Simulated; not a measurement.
# Relaxation around a Li interstitial in BaLiF₃

A Li interstitial in BaLiF₃, a crystal with space group Pm3̄m: charge state −1, in a supercell of 81 atoms whose total spin moment was set to 2 μB. The atoms were relaxed with PBEsol.

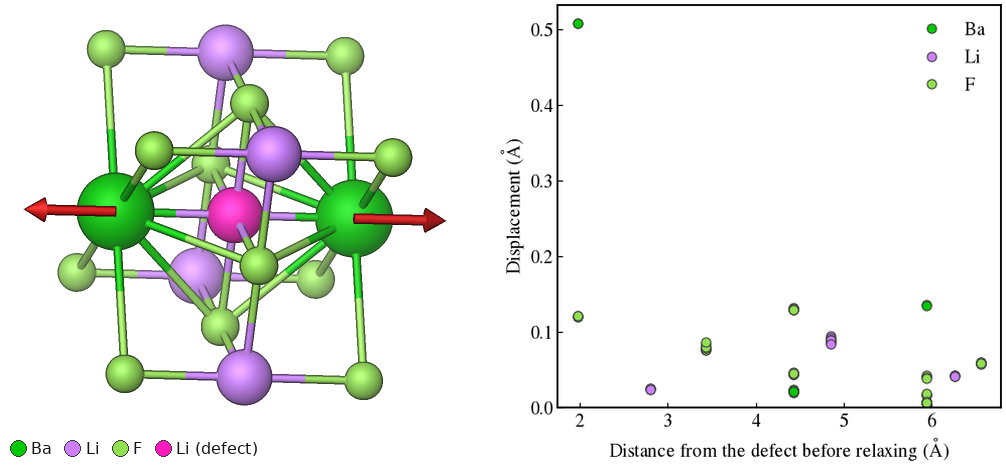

Left: the surroundings of the defect before relaxing, with arrows 3 times as long as the displacements. Right: how far each other atom moves.

The nearest neighbours of the Li atom are four F and two Ba. Some of them move toward it and others away: F from 1.98 Å to 1.86 Å; Ba from 1.98 Å to 2.49 Å. The largest displacement of another atom is 0.51 Å; beyond 5.6 Å, half the shortest distance between a defect and its periodic image, no atom moves by more than 0.14 Å.

Cost of the run (relaxation of atoms, PBEsol, spin-polarised, Ba16Li17F48, 81 atoms, charge -1, k-mesh 1×1×1, cutoff 420 eV): 92 s of wall time on 4 threads of Intel Xeon 6975P-C (Granite Rapids), shared host.
